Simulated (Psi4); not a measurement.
**CH3I (methyl iodide): TPSSh/def2-SVPD (core potential)**

What is the vertical electron affinity of CH3I (methyl iodide) at TPSSh/def2-SVPD (core potential)? 

Program for the calculation: Psi4 1.11.

5 further runs of the same task are left out: 2 that didn't finish, 3 set aside as unsound or not needed.

**The experiment to reproduce.**

From NIST CCCBDB, for the gas: dipole moment 1.62 D.

The runs below are set against these values where they give the same quantity.

**1. The structure to begin with**

The species is CH3I (5 atoms), meant as a singlet with charge 0. As SMILES, `CI`. The coordinates come from a PBE0-D4/def2-TZVP relaxation.

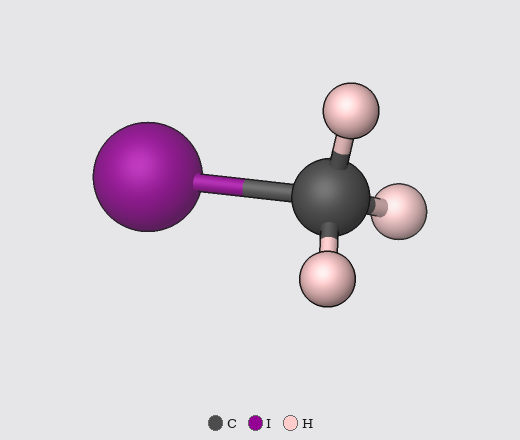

Viewed from a chosen angle; carbon dark grey, iodine purple, hydrogen pink.

**2. Energy and gradient at TPSSh/def2-SVPD (core potential)**

The input, run.py:

```python
import numpy as np
from ase.calculators.psi4 import Psi4
from ase import Atoms

mol = Atoms(['C', 'I', 'H', 'H', 'H'], positions=[
    [-0.044100, -0.162730, 0.153180],
    [0.368060, 1.358130, -1.278460],
    [0.760650, -0.889590, 0.103440],
    [-0.088230, 0.307420, 1.130650],
    [-0.996380, -0.613220, -0.108810],
])
calc = Psi4(atoms=mol, method='tpssh', basis='def2-SVPD', memory='2200MB', num_threads=1, charge=0, multiplicity=1, label='calc')
calc.psi4.set_options({'puream': True, 'e_convergence': 1e-09, 'd_convergence': 1e-08, 'scf_type': 'pk', 'dft_radial_points': 99, 'dft_spherical_points': 590})
mol.calc = calc

forces = mol.get_forces()
print(f'energy: {mol.get_potential_energy():.6f} eV')
print('forces / eV A^-1')
print(np.round(forces, 5))
```

Command:

```bash
python run.py
```

calc.dat:

```text
gradient() will perform analytic gradient computation.

   => Loading Basis Set <=

    Name: DEF2-SVPD
    Role: ORBITAL
    Keyword: BASIS

    !!!  WARNING: ECP capability is in beta. Please check occupations closely.  !!!

         ---------------------------------------------------------
                                   SCF
                              RKS Reference
                        1 Threads,   2098 MiB Core
         ---------------------------------------------------------

  ==> Geometry <==

    Molecular point group: c1
    Full point group: C1

    Geometry (in Angstrom), charge = 0, multiplicity = 1:

       Center              X                  Y                   Z               Mass
    ------------   -----------------  -----------------  -----------------  -----------------
         C           -0.367170726382    -1.354850861582     1.275369457139    12.000000000000
         I            0.044989273618     0.166009138418    -0.156270542861   126.904471900000
         H            0.437579273618    -2.081710861582     1.225629457139     1.007825032230
         H           -0.411300726382    -0.884700861582     2.252839457139     1.007825032230
         H           -1.319450726382    -1.805340861582     1.013379457139     1.007825032230

  Running in c1 symmetry.

  Rotational constants: A =      5.21312  B =      0.25303  C =      0.25303 [cm^-1]
  Rotational constants: A = 156285.50180  B =   7585.60634  C =   7585.60533 [MHz]
  Nuclear repulsion =   61.822912910671484

  Charge       = 0
  Multiplicity = 1
  Electrons    = 34
  Nalpha       = 17
  Nbeta        = 17

  ==> Algorithm <==

  SCF Algorithm Type is PK.
  DIIS enabled.
  MOM disabled.
  Fractional occupation disabled.
  Guess Type is SAD.
  Energy threshold   = 1.00e-09
  Density threshold  = 1.00e-08
  Integral threshold = 1.00e-12

  ==> Primary Basis <==

  Basis Set: DEF2-SVPD
    Blend: DEF2-SVPD
    Number of shells: 33
    Number of basis functions: 79
    Number of Cartesian functions: 84
    Spherical Harmonics?: true
    Max angular momentum: 2

  Core potential: DEF2-SVPD
    Number of shells: 4
    Number of ECP primitives: 29
    Number of ECP core electrons: 28
    Max angular momentum: 3

  ==> DFT Potential <==

   => LibXC <=

    Version 7.1.2

   => Composite Functional: TPSSH <=

    TPSSh Hyb-GGA Exchange-Correlation Functional

    Deriv               =              1
    GGA                 =           TRUE
    Meta                =           TRUE

    Exchange Hybrid     =           TRUE
    MP2 Hybrid          =          FALSE

   => Exchange Functionals <=

    0.9000   Tao, Perdew, Staroverov & Scuseria

   => Exact (HF) Exchange <=

    0.1000               HF

   => Correlation Functionals <=

    1.0000   Tao, Perdew, Staroverov & Scuseria

   => LibXC Density Thresholds  <==

    XC_HYB_MGGA_XC_TPSSH:  1.00E-15

   => Molecular Quadrature <=

    Radial Scheme          =       TREUTLER
    Pruning Scheme         =           NONE
    Nuclear Scheme         =       TREUTLER

    Blocking Scheme        =         OCTREE
    BS radius alpha        =              1
    Pruning alpha          =              1
    Radial Points          =             99
    Spherical Points       =            590
    Total Points           =         280501
    Total Blocks           =           2112
    Max Points             =            256
    Max Functions          =             79
    Weights Tolerance      =       1.00E-15

  ==> Integral Setup <==

  Using in-core PK algorithm.
   Calculation information:
      Number of atoms:                   5
      Number of AO shells:              33
      Number of primitives:             58
      Number of atomic orbitals:        84
      Number of basis functions:        79

      Integral cutoff                 1.00e-12
      Number of threads:                 1

  Performing in-core PK
  Using 9988760 doubles for integral storage.
  We computed 157176 shell quartets total.
  Whereas there are 157641 unique shell quartets.

  ==> DiskJK: Disk-Based J/K Matrices <==

    J tasked:                  Yes
    K tasked:                  Yes
    wK tasked:                  No
    Memory [MiB]:              297
    Schwarz Cutoff:          1E-12

  Cached 50.0% of DFT collocation blocks in 0.748 [GiB].

  Minimum eigenvalue in the overlap matrix is 5.3277628857E-04.
  Reciprocal condition number of the overlap matrix is 7.1793239372E-05.
    Using symmetric orthogonalization.

  ==> Pre-Iterations <==

  SCF Guess: Superposition of Atomic Densities via on-the-fly atomic UHF (no occupation information).

   -------------------------
    Irrep   Nso     Nmo
   -------------------------
     A         79      79
   -------------------------
    Total      79      79
   -------------------------

  ==> Iterations <==

                        Total Energy        Delta E     RMS |[F,P]|

   @RKS iter SAD:  -335.18801125482474   -3.35188e+02   0.00000e+00
   @RKS iter   1:  -337.04302056861513   -1.85501e+00   1.10674e-02 DIIS/ADIIS
   @RKS iter   2:  -337.02347367462022    1.95469e-02   1.17708e-02 DIIS/ADIIS
   @RKS iter   3:  -337.49588217575626   -4.72409e-01   4.79976e-04 DIIS/ADIIS
   @RKS iter   4:  -337.49606055350608   -1.78378e-04   4.46925e-04 DIIS/ADIIS
   @RKS iter   5:  -337.49685851265116   -7.97959e-04   1.51404e-04 DIIS/ADIIS
   @RKS iter   6:  -337.49694302511904   -8.45125e-05   2.51877e-05 DIIS
   @RKS iter   7:  -337.49694518439696   -2.15928e-06   2.07151e-06 DIIS
   @RKS iter   8:  -337.49694520588076   -2.14838e-08   3.51138e-07 DIIS
   @RKS iter   9:  -337.49694520642544   -5.44674e-10   2.97935e-08 DIIS
   @RKS iter  10:  -337.49694520642771   -2.27374e-12   1.74914e-08 DIIS
   @RKS iter  11:  -337.49694520642964   -1.93268e-12   4.95925e-10 DIIS
  Energy and wave function converged.

  ==> Post-Iterations <==

   Electrons on quadrature grid:
      Ntotal   =   34.0000000460 ; deviation = 4.598e-08

    Orbital Energies [Eh]
    ---------------------

    Doubly Occupied:

       1A    -10.177595     2A     -6.754814     3A     -4.795236
       4A     -4.779526     5A     -4.779526     6A     -1.867956
       7A     -1.863186     8A     -1.863186     9A     -1.850043
      10A     -1.850043    11A     -0.735372    12A     -0.622738
      13A     -0.428133    14A     -0.428131    15A     -0.350448
      16A     -0.246213    17A     -0.246213

    Virtual:

      18A     -0.047180    19A      0.018373    20A      0.042410
      21A      0.042411    22A      0.049002    23A      0.087744
      24A      0.089012    25A      0.089013    26A      0.119750
      27A      0.119759    28A      0.138919    29A      0.138924
      30A      0.180882    31A      0.190011    32A      0.190013
      33A      0.224791    34A      0.311119    35A      0.318467
      36A      0.318468    37A      0.339682    38A      0.342946
      39A      0.342994    40A      0.344988    41A      0.392651
      42A      0.392659    43A      0.408664    44A      0.420466
      45A      0.420559    46A      0.512756    47A      0.554729
      48A      0.554738    49A      0.619380    50A      0.619387
      51A      0.643650    52A      0.693382    53A      0.693394
      54A      0.753243    55A      0.869958    56A      0.869998
      57A      0.888272    58A      0.965119    59A      0.983525
      60A      0.983599    61A      1.110809    62A      1.549580
      63A      1.549582    64A      1.650312    65A      1.820885
      66A      1.820893    67A      1.906388    68A      2.024944
      69A      2.024950    70A      2.226354    71A      2.499504
      72A      2.499506    73A      2.800711    74A      3.047236
      75A      3.047248    76A     18.834234    77A     18.834236
      78A     19.401774    79A     56.167928

    Final Occupation by Irrep:
              A
    DOCC [    17 ]
    NA   [    17 ]
    NB   [    17 ]

  @RKS Final Energy:  -337.49694520642964

   => Energetics <=

    Nuclear Repulsion Energy =             61.8229129106714836
    One-Electron Energy =                -693.7042427959568158
    Two-Electron Energy =                 320.3032194392855558
    DFT Exchange-Correlation Energy =     -25.9188347604298528
    Empirical Dispersion Energy =           0.0000000000000000
    VV10 Nonlocal Energy =                  0.0000000000000000
    Total Energy =                       -337.4969452064296433

Computation Completed

Properties will be evaluated at   0.000000,   0.000000,   0.000000 [a0]

Properties computed using the SCF density matrix

 Multipole Moments:

 ------------------------------------------------------------------------------------
     Multipole            Electronic (a.u.)      Nuclear  (a.u.)        Total (a.u.)
 ------------------------------------------------------------------------------------

 L = 1.  Multiply by 2.5417464519 to convert [e a0] to [Debye]
 Dipole X            :          4.3515796           -4.4814188           -0.1298392
 Dipole Y            :         16.0571937          -16.5362928           -0.4790990
 Dipole Z            :        -15.1152486           15.5662439            0.4509953
 Magnitude           :                                                    0.6706645

 ------------------------------------------------------------------------------------

	total time  =         35 seconds =       0.58 minutes

         ------------------------------------------------------------
                                   SCF GRAD
         ------------------------------------------------------------

  ==> Geometry <==

    Molecular point group: c1
    Full point group: C1

    Geometry (in Angstrom), charge = 0, multiplicity = 1:

       Center              X                  Y                   Z               Mass
    ------------   -----------------  -----------------  -----------------  -----------------
         C           -0.367170726382    -1.354850861582     1.275369457139    12.000000000000
         I            0.044989273618     0.166009138418    -0.156270542861   126.904471900000
         H            0.437579273618    -2.081710861582     1.225629457139     1.007825032230
         H           -0.411300726382    -0.884700861582     2.252839457139     1.007825032230
         H           -1.319450726382    -1.805340861582     1.013379457139     1.007825032230

  Nuclear repulsion =   61.822912910671484

  ==> Basis Set <==

  Basis Set: DEF2-SVPD
    Blend: DEF2-SVPD
    Number of shells: 33
    Number of basis functions: 79
    Number of Cartesian functions: 84
    Spherical Harmonics?: true
    Max angular momentum: 2

  Core potential: DEF2-SVPD
    Number of shells: 4
    Number of ECP primitives: 29
    Number of ECP core electrons: 28
    Max angular momentum: 3

  ==> DirectJKGrad: Integral-Direct SCF Gradients <==

    Gradient:                    1
    J tasked:                  Yes
    K tasked:                  Yes
    wK tasked:                  No
    Integrals threads:           1
    Schwarz Cutoff:          1E-12

  ==> DFT Potential <==

   => LibXC <=

    Version 7.1.2

   => Composite Functional: TPSSH <=

    TPSSh Hyb-GGA Exchange-Correlation Functional

    Deriv               =              1
    GGA                 =           TRUE
    Meta                =           TRUE

    Exchange Hybrid     =           TRUE
    MP2 Hybrid          =          FALSE

   => Exchange Functionals <=

    0.9000   Tao, Perdew, Staroverov & Scuseria

   => Exact (HF) Exchange <=

    0.1000               HF

   => Correlation Functionals <=

    1.0000   Tao, Perdew, Staroverov & Scuseria

   => LibXC Density Thresholds  <==

    XC_HYB_MGGA_XC_TPSSH:  1.00E-15

   => Molecular Quadrature <=

    Radial Scheme          =       TREUTLER
    Pruning Scheme         =           NONE
    Nuclear Scheme         =       TREUTLER

    Blocking Scheme        =         OCTREE
    BS radius alpha        =              1
    Pruning alpha          =              1
    Radial Points          =             99
    Spherical Points       =            590
    Total Points           =         280501
    Total Blocks           =           2112
    Max Points             =            256
    Max Functions          =             79
    Weights Tolerance      =       1.00E-15

  -Total Gradient:
     Atom            X                  Y                   Z
    ------   -----------------  -----------------  -----------------
       1        0.000474261459     0.001749568962    -0.001655165319
       2       -0.001843964525    -0.006802857704     0.006404220565
       3       -0.004181433264     0.004306506692    -0.000134467356
       4        0.000350672522    -0.002082854141    -0.005615879018
       5        0.005201229452     0.002832074941     0.000998993967

	total time  =          8 seconds =       0.13 minutes
```

On the terminal:

```text
energy: -9183.759658 eV
forces / eV A^-1
[[-0.02439 -0.08997  0.08511]
 [ 0.09482  0.34982 -0.32932]
 [ 0.21502 -0.22145  0.00691]
 [-0.01803  0.1071   0.28878]
 [-0.26746 -0.14563 -0.05137]]
```

Run time: 45 s. Hardware: 1 thread of Intel Xeon Platinum 8259CL at 2.50GHz (Skylake/Cascade Lake), shared host; peak memory 1.1 GiB.

(Part 1 of 2 ends here.)
